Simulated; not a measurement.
# Relaxation around Li on the Ge site in Ge₃N₄

Li on the Ge site in Ge₃N₄, a crystal with space group P6₃/m: charge state +1, in a supercell of 56 atoms. The atoms were relaxed with PBEsol.

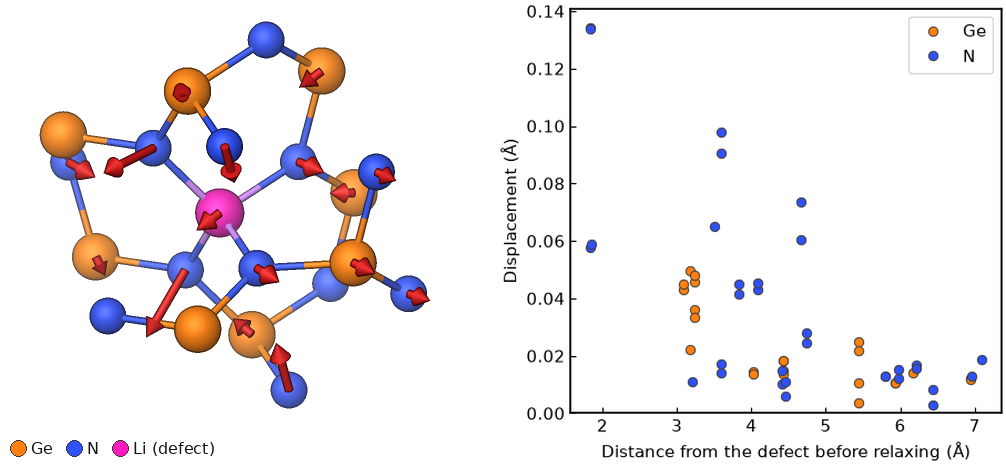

Left: the surroundings of the defect before relaxing, with arrows 11 times as long as the displacements. Right: how far each other atom moves.

The nearest neighbours of the Li atom are four N. Their distance from it grows from 1.84 to 1.89 Å on average. Most of their motion is sideways. The largest displacement of another atom is 0.13 Å; beyond 4.0 Å, half the shortest distance between a defect and its periodic image, no atom moves by more than 0.08 Å.

Cost of the run (relaxation of atoms, PBEsol, LiGe23N32, 56 atoms, charge +1, k-mesh 1×1×1, cutoff 420 eV): 1.8 min of wall time on 4 threads of Arm Neoverse V1, shared host.
